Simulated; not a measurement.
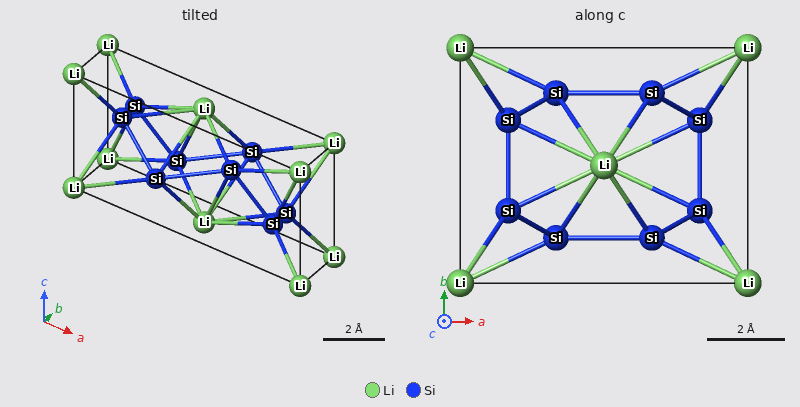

This ball-and-stick model is shown slightly off an axis and along the c axis. Lines trace the edges of the conventional unit cell. Cell: a = 8.15 Å, b = 6.19 Å, c = 3.78 Å, α = 90.00°, β = 111.97°, γ = 90.00°.

Origin of the cell: a structure type filled with these elements by a generator (whether the compound takes this form wasn't checked). Earlier steps of the study may have refined or changed the cell and positions. It was run through an electronic-structure code as a DFT input.

Describe the arrangement of the atoms.

Answer. Chemical formula LiSi$_{4}$. Space group: C2/m (No. 12). Lattice: base-centred monoclinic. Cell content 2 Li, 8 Si; Z = 2. The coordination, counted out to bonding distance, is Li 12 and Si 7.

Computational set-up: DFT PBE, scalar-relativistic, plane waves, PAW, an energy cutoff of 420 eV, k-points about 0.18 Å⁻¹ apart, Gaussian smearing of 0.1 eV, no spin polarisation.

Is it conducting or gapped at this level?

Answer. A metal: bands cross the Fermi level.

What charge does Bader's analysis assign to each element?

Answer. Li +0.86 e; Si -0.22 e.

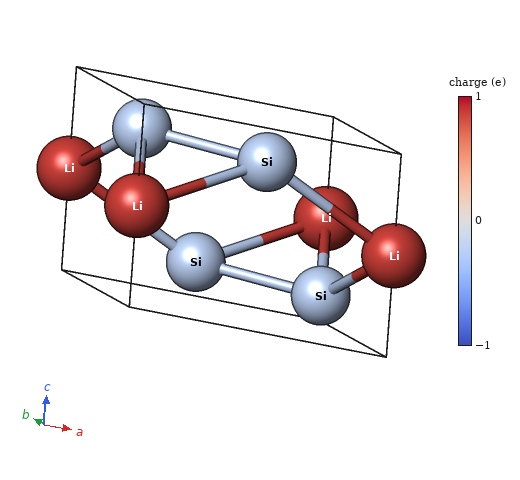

The atoms coloured by those charges. The run's cell of 5 atoms is drawn, so axes and origin can differ from the first picture.

Is this the optimised geometry for these settings?

Answer. Yes. All forces vanish to within 0.01 eV/Å. The pressure is 0.0 GPa, close to zero.

Time and hardware: the PBE single point behind this (5 atoms in its input) needed 85 s on one thread of Arm Neoverse V2, with a peak memory of 0.64 GiB. Launch command: `dft run input.yaml --threads 1 --pin off --max-ram 2560MiB --backend cpu --events-out ev --progress --plain --runs-dir out`. The host was shared, so the time is rough. The program was a development build.
